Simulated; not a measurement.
Single-point calculation, with input and output: CuPd

System: CuPd (Pm-3m, 2 atoms in the cell).
Method: DFT, PBEsol, all-electron LAPW, Dirac equation with spin-orbit coupling; levels and slopes on a fine mesh.

The structure derives from an entry of the Crystallography Open Database. It belongs to a series of runs on one base structure; here: spin-orbit coupling on.

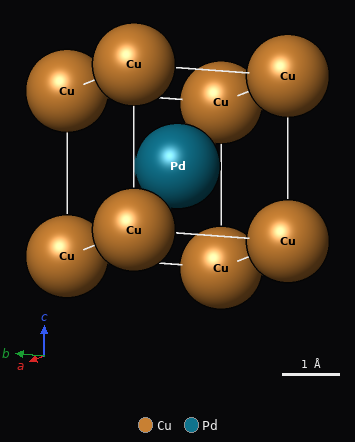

Figure 1. The structure as given in the input (spheres-only view of the cell of the calculation, seen at an oblique angle).

Input file:
```yaml
crystal:
  lattice:
    - [2.96171298978, 0.0, 0.0]
    - [0.0, 2.96171298978, 0.0]
    - [0.0, 0.0, 2.96171298978]
  atoms:
    - { symbol: Cu, position: [0.0, 0.0, 0.0] }
    - { symbol: Pd, position: [0.5, 0.5, 0.5] }
kpoints:
  mp_grid: { grid: [14, 14, 14] }
scf:
  occupations: { method: fermi_dirac, width: 0.1 }
hamiltonian:
  xc: pbesol
  pseudopotentials: { kind: all_electron, lapw: { basis_error: 0.001 } }
magnetization:
  noncollinear: true
  spin_orbit: true
output:
  forces: true
  stress: true
  eigenvalues: true
  eigenstates:
    nscf_kmesh: { grid: [14, 14, 14] }
    de_dk: true
    e_range: [-14, 14]
checkpoint:
  write: ck
  write_wavefunctions: false
```

Machine: 1 thread of Intel Xeon (Granite Rapids), 64 GiB of memory available, shared host.

Launched with:
```bash
dft run input.yaml --threads 1 --pin off --max-ram 3072MiB --backend cpu --events-out ev --progress --plain --runs-dir out
```

Log:
```
LAPW: plane waves up to 8.905 Å⁻¹, error target 1.0e-3 eV per atom; Dirac's equation on spinors; Cu in spheres of 1.264 Å, 19 of its electrons in bands; Pd in spheres of 1.300 Å, 28 of its electrons in bands (how accurate: hamiltonian.pseudopotentials.lapw.basis_error, Limitations)
Engine: dft, x86_64-unknown-linux-gnu
Pseudopotentials: kind: all_electron
Pseudopotential: Cu, LAPW, valence charge 19, lapw/all_electron/dirac/gaussian/Cu, Dirac's equation, gaussian nucleus
Pseudopotential: Pd, LAPW, valence charge 28, lapw/all_electron/dirac/gaussian/Pd, Dirac's equation, gaussian nucleus
Functional definition: PBEsol
  exchange = pbesol_x
  correlation = pbesol_c
non-collinear run that drives no moment, with spin-orbit: no starting moment large enough to seed its density (crystal.atoms[].spin), no starting occupations that ask for one, no magnetisation constraint and no magnetic field, so the semilocal B_xc is pinned to zero
Crystal: 2 atoms, lattice volume = 25.979 Å³
Basis set: ecut = 302.1221533515041 eV, 305 PW (Γ), exchange–correlation at level 2
Bands: 58, of which v1, the nominal top of the filled ones, is band 47 counted from 1 (46 counted from 0)
Symmetry: 48 space group operations + 48 with time reversal
Magnetic group: BNS 221.93 (UNI 1595), of the structure as read, at distance tolerance 3.0e-5 Å
k-points: 120 of 2744
Non-local potential: Cu, projectors of the file, none
Non-local potential: Pd, projectors of the file, none
Initial density: superposition of atomic densities (chi_scale 0.1, normalization cell, long waves kept (reshape's long-wave potential 0.00 eV rms))
Initial wavefunctions: plane waves of lowest kinetic energy (no species holds an atomic orbital)
Functional: x = pbesol(κ = 0.804, μ = 0.12345679012345678), c = pbesol(β = 0.046)
iter 1 solved again at ethr=3.10e-3 eV; its pass at ethr=1.00e-1 eV (dr2=1.45e0 eV) is discarded
SCF iter   1: F=—  HF=-182270.805878 eV  |F-HF|=—  |Δ(HF+E_count)|=         —  Δρ=7.56e-2  dr2=1.46e0  dr2_m=0.00e0 (ungated)  ethr=3.10e-3  |M|=0.00e0 ∫|m|=0.00e0 μB  β_m=0.30  ⟨swp⟩=2.1  Hψ=45698  notcnv=0
preconditioner: auto → Kerker (q_TF=auto, 3.012 Å⁻¹)  [metal: Δε(μ)=0.005 eV  Ē_g=11.603 eV  σ=0.100 eV  W_gap=0.01  n_scr=18 (ndim 8)  ℏωp=33.4 eV  f_vac=0.000  D(μ)=2.24/eV (n_scr^D=26)]
spin=Noncollinear: Kerker preconditioning applied to the charge; magnetization (m_x, m_y, m_z) channels mix plain (no charge-response kernel on spin).
iter 2 solved again at ethr=3.08e-4 eV; its pass at ethr=3.10e-3 eV (dr2=1.45e-1 eV) is discarded
SCF iter   2: F=—  HF=-182268.828472 eV  |F-HF|=—  |Δ(HF+E_count)|=    1.98e0  Δρ=2.30e-2  dr2=1.45e-1  dr2_m=0.00e0 (ungated)  ethr=3.08e-4  |M|=0.00e0 ∫|m|=0.00e0 μB  β_m=0.31  ⟨swp⟩=2.0  Hψ=33950  notcnv=0
SCF iter   3: F=—  HF=-182268.768963 eV  |F-HF|=—  |Δ(HF+E_count)|=         —  Δρ=1.71e-2  dr2=6.84e-2  dr2_m=0.00e0 (ungated)  ethr=3.08e-4  |M|=0.00e0 ∫|m|=0.00e0 μB  β_m=0.43  ⟨swp⟩=2.0  Hψ=19508  notcnv=0
the basis was enlarged: its passes take 243.8 KiB over the memory plan, 1 of 1 planned eigensolver slots
SCF iter   4: F=—  HF=-182268.776187 eV  |F-HF|=—  |Δ(HF+E_count)|=   7.22e-3  Δρ=1.80e-2  dr2=1.33e-1  dr2_m=0.00e0 (ungated)  ethr=1.45e-4  |M|=0.00e0 ∫|m|=0.00e0 μB  β_m=0.34  ⟨swp⟩=2.0  Hψ=18874  notcnv=0
SCF iter   5: F=—  HF=-182268.729007 eV  |F-HF|=—  |Δ(HF+E_count)|=   4.72e-2  Δρ=6.49e-3  dr2=1.57e-2  dr2_m=0.00e0 (ungated)  ethr=1.45e-4  |M|=0.00e0 ∫|m|=0.00e0 μB  β_m=0.67  ⟨swp⟩=2.0  Hψ=18576  notcnv=0
SCF iter   6: F=—  HF=-182268.729817 eV  |F-HF|=—  |Δ(HF+E_count)|=   8.11e-4  Δρ=1.10e-3  dr2=3.16e-4  dr2_m=0.00e0 (ungated)  ethr=3.34e-5  |M|=0.00e0 ∫|m|=0.00e0 μB  β_m=0.75  ⟨swp⟩=2.0  Hψ=19742  notcnv=0
SCF iter   7: F=—  HF=-182268.729543 eV  |F-HF|=—  |Δ(HF+E_count)|=   2.75e-4  Δρ=4.87e-4  dr2=2.37e-5  dr2_m=0.00e0 (ungated)  ethr=6.73e-7  |M|=0.00e0 ∫|m|=0.00e0 μB  β_m=0.83  ⟨swp⟩=2.0  Hψ=19772  notcnv=0
SCF iter   8: F=—  HF=-182268.729541 eV  |F-HF|=—  |Δ(HF+E_count)|=   2.09e-6  Δρ=2.70e-4  dr2=3.20e-5  dr2_m=0.00e0 (ungated)  ethr=5.04e-8  |M|=0.00e0 ∫|m|=0.00e0 μB  β_m=0.86  ⟨swp⟩=2.0  Hψ=19772  notcnv=0
SCF iter   9: F=—  HF=-182268.729532 eV  |F-HF|=—  |Δ(HF+E_count)|=   8.85e-6  Δρ=1.00e-4  dr2=4.31e-6  dr2_m=0.00e0 (ungated)  ethr=5.04e-8  |M|=0.00e0 ∫|m|=0.00e0 μB  β_m=0.84  ⟨swp⟩=2.0  Hψ=19772  notcnv=0
SCF iter  10: F=—  HF=-182268.729531 eV  |F-HF|=—  |Δ(HF+E_count)|=   8.61e-7  Δρ=2.58e-5  dr2=2.51e-7  dr2_m=0.00e0 (ungated)  ethr=9.18e-9  |M|=0.00e0 ∫|m|=0.00e0 μB  β_m=0.92  ⟨swp⟩=2.0  Hψ=19772  notcnv=0
SCF iter  11: F=—  HF=-182268.729531 eV  |F-HF|=—  |Δ(HF+E_count)|=   9.34e-9  Δρ=7.00e-6  dr2=1.08e-8  dr2_m=0.00e0 (ungated)  ethr=5.35e-10  |M|=0.00e0 ∫|m|=0.00e0 μB  β_m=0.93  ⟨swp⟩=2.0  Hψ=19772  notcnv=0
SCF iter  12: F=—  HF=-182268.729531 eV  |F-HF|=—  |Δ(HF+E_count)|=   9.69e-9  Δρ=4.59e-6  dr2=7.74e-9  dr2_m=0.00e0 (ungated)  ethr=2.29e-11  |M|=0.00e0 ∫|m|=0.00e0 μB  β_m=0.78  ⟨swp⟩=2.0  Hψ=19772  notcnv=0
SCF iter  13: F=—  HF=-182268.729531 eV  |F-HF|=—  |Δ(HF+E_count)|=   3.55e-9  Δρ=1.57e-6  dr2=6.82e-10  dr2_m=0.00e0 (ungated)  ethr=1.65e-11  |M|=0.00e0 ∫|m|=0.00e0 μB  β_m=0.84  ⟨swp⟩=2.0  Hψ=19772  notcnv=0
SCF iter  14: F=—  HF=-182268.729531 eV  |F-HF|=—  |Δ(HF+E_count)|=  2.04e-10  Δρ=5.59e-7  dr2=8.95e-11  dr2_m=0.00e0 (ungated)  ethr=1.15e-11 (applied; sched 1.45e-12)  |M|=0.00e0 ∫|m|=0.00e0 μB  β_m=0.92  ⟨swp⟩=2.0  Hψ=19772  notcnv=0
SCF iter  15: F=-182268.729531 eV  HF=-182268.729531 eV  |F-HF|=1.16e-10  |Δ(HF+E_count)|=  8.73e-11  Δρ=1.09e-7  dr2=3.28e-12  dr2_m=0.00e0 (ungated)  ethr=1.15e-11 (applied; sched 1.00e-12)  |M|=0.00e0 ∫|m|=0.00e0 μB  ⟨swp⟩=2.0  Hψ=19772  notcnv=0
SCF 1 converged in 15 iterations: F = -182268.729531 eV  dr2 = 3.28e-12
```

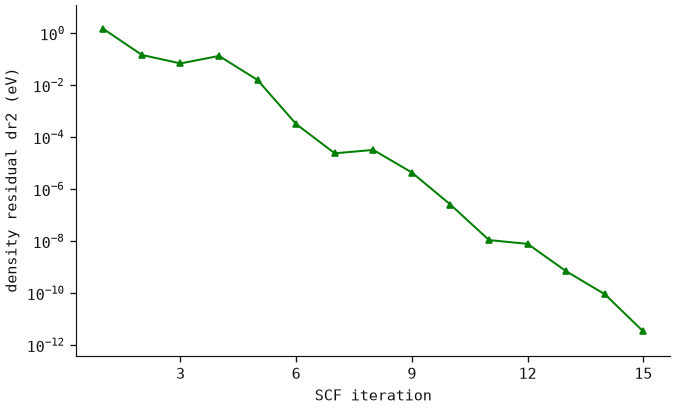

Figure 2. Convergence of the self-consistent field: density residual dr2 against the SCF iteration. The residual falls almost steadily, with no more than small rises.

```
NSCF: frozen V_eff on 120 k-points
SCF converged after 15 iterations
Magnetization: |M| = 0.0000 μB,  M = (+0.0000, +0.0000, +0.0000) μB
Absolute magnetization: 0.0000 μB (∫|m|)
  site 0: m = (+0.0000, +0.0000, +0.0000) μB, |m| = 0.0000 μB  (R = 1.26 Å)
  site 1: m = (+0.0000, +0.0000, +0.0000) μB, |m| = 0.0000 μB  (R = 1.30 Å)
Free energy (F): -182268.729531 eV
Harris-Foulkes:  -182268.729531 eV  (|F-HF|=1.16e-10)
Internal energy: -182268.681585 eV  (E = F + TS)
E sigma→0 (E₀):  -182268.705558 eV
Entropy (-TS):   -0.047945 eV (-23.973 meV/atom)
Fermi energy:    19.393003 eV
--- Per-component energies (eV) ---
  E_band       = -3485.341978
  E_kinetic    = 189134.932174
  E_xc         = -5661.186129
  E_electrostatic = -365742.427630  (all electrons and nuclei)
  E_smearing   = -0.047945  (= −TS)
  E_closure    = 0.000000  (closes the sum)
  E_atoms      = -182259.670864  (free atoms, spherical and without spin; not in F)
  Σ components = -182268.729531   (vs F -182268.729531, Δ=0.00e0)
  Basis errors (estimates in eV, not in F): energy 2.7e-4 per atom: plane waves 2.4e-4 (1.2e-4 summed), levels above the bands 4.8e-44, relativity 4.3e-8, radial functions 3.0e-5, core shells 3.3e-7; eigenvalues (radial functions only) 1.2e-6; not estimated: angular momenta, meshes, grids; target (lapw.basis_error) 1.0e-3; muffin-tin radii Cu 1.264 Å, Pd 1.300 Å
--- Forces (eV/Å), atoms counted from 1 ---
  atom   1  Cu     0.00000000     0.00000000    -0.00000000
  atom   2  Pd     0.00000000     0.00000000    -0.00000000
  max |Σ_I F_I| component: 6.84e-30 eV/Å
--- Stress (GPa, compression-positive) ---
        0.015657      -0.000000       0.000000
       -0.000000       0.015657       0.000000
        0.000000       0.000000       0.015657
  P = ⅓ Tr σ = 0.0157 GPa (0.157 kbar)
--- Band table (eV; the first three rows and the last of 120) ---
  k-point 0: bands = ["-308.0561", "-308.0561", "-308.0561", "-308.0561", "-302.5193", "-302.5193", "-302.5170", "-302.5170", "-302.5170", "-302.5170", "-92.1252", "-92.1252", "-64.4525", "-64.4525", "-51.4156", "-51.4156", "-48.8173", "-48.8173", "-48.8173", "-48.8173", "-33.2894", "-33.2894", "-28.7861", "-28.7861", "-28.7861", "-28.7861", "11.2879", "11.2879", "14.5929", "14.5929", "14.5929", "14.5929", "16.7090", "16.7090", "16.7090", "16.7090", "16.9391", "16.9391", "18.2107", "18.2107", "18.2107", "18.2107", "19.1106", "19.1106", "19.1106", "19.1106", "19.3881", "19.3881", "27.9538", "27.9538", "28.4756", "28.4756", "28.4756", "28.4756", "35.5359", "35.5359", "35.5359", "35.5359"]
  k-point 1: bands = ["-308.0561", "-308.0561", "-308.0561", "-308.0561", "-302.5193", "-302.5193", "-302.5170", "-302.5170", "-302.5170", "-302.5170", "-92.1252", "-92.1252", "-64.4522", "-64.4522", "-51.4157", "-51.4157", "-48.8176", "-48.8176", "-48.8173", "-48.8173", "-33.2906", "-33.2906", "-28.7898", "-28.7898", "-28.7857", "-28.7857", "11.3886", "11.3886", "14.6333", "14.6333", "14.6450", "14.6450", "16.7077", "16.7077", "16.7249", "16.7249", "16.9481", "16.9481", "18.1690", "18.1690", "18.2273", "18.2273", "19.0139", "19.0139", "19.0555", "19.0555", "19.3157", "19.3157", "27.6153", "27.6153", "28.4073", "28.4073", "28.6854", "28.6854", "35.4550", "35.4550", "35.8036", "35.8036"]
  k-point 2: bands = ["-308.0561", "-308.0561", "-308.0561", "-308.0561", "-302.5193", "-302.5193", "-302.5170", "-302.5170", "-302.5170", "-302.5170", "-92.1251", "-92.1251", "-64.4513", "-64.4513", "-51.4160", "-51.4160", "-48.8184", "-48.8184", "-48.8171", "-48.8171", "-33.2938", "-33.2938", "-28.8001", "-28.8001", "-28.7845", "-28.7845", "11.6850", "11.6850", "14.7525", "14.7525", "14.7912", "14.7912", "16.7065", "16.7065", "16.7635", "16.7635", "16.9854", "16.9854", "18.0465", "18.0465", "18.2751", "18.2751", "18.7551", "18.7551", "18.8640", "18.8640", "19.1578", "19.1578", "26.2828", "26.2828", "28.9458", "28.9458", "29.2825", "29.2825", "35.2294", "35.2294", "35.9426", "35.9426"]
  k-point 119: bands = ["-308.0561", "-308.0561", "-308.0561", "-308.0561", "-302.5193", "-302.5193", "-302.5170", "-302.5170", "-302.5170", "-302.5170", "-92.1237", "-92.1237", "-64.4324", "-64.4324", "-51.4224", "-51.4224", "-48.8255", "-48.8255", "-48.8255", "-48.8255", "-33.3554", "-33.3554", "-28.8780", "-28.8780", "-28.8780", "-28.8780", "15.1955", "15.1955", "15.1955", "15.1955", "15.3617", "15.3617", "16.5683", "16.5683", "16.5683", "16.5683", "16.6347", "16.6347", "18.0857", "18.0857", "18.0857", "18.0857", "19.1216", "19.1216", "19.1216", "19.1216", "25.7874", "25.7874", "27.0057", "27.0057", "27.4891", "27.4891", "27.4891", "27.4891", "28.7727", "28.7727", "28.7727", "28.7727"]
--- Fermi surface from the table of eigenstates, both spin states counted (twice the sheets' area in a run without spin) ---
  How far the three rows differ hints at the mesh's error and does not bound it.
  reading                E - E_F (eV)   area (Å⁻²)  resistivity times mean free path along x, y, z (Ω·m²), under one mean free path over the surface
  by tetrahedra               -0.0826       29.909  1.0221e-15  1.0221e-15  1.0221e-15
  by the states' slopes       -0.0963       31.807  9.6116e-16  9.6116e-16  9.6116e-16
  on every second point        0.0180       27.563  1.1091e-15  1.1091e-15  1.1091e-15
```

Results in brief:

- outcome: converged
- space group (tolerance 0.01 Å): Pm-3m (221)
- electrons in bands (core shells apart): 47
- free energy: −182268.7295 eV
- Fermi energy: 19.393 eV
- net moment of the cell: 0.00 μB
- integrated absolute moment: 0.00 μB
- pressure: 0.02 GPa
- largest force (length of the vector): under 0.001 eV/Å
- wall time: 4.3 min
- peak memory: 1.1 GiB
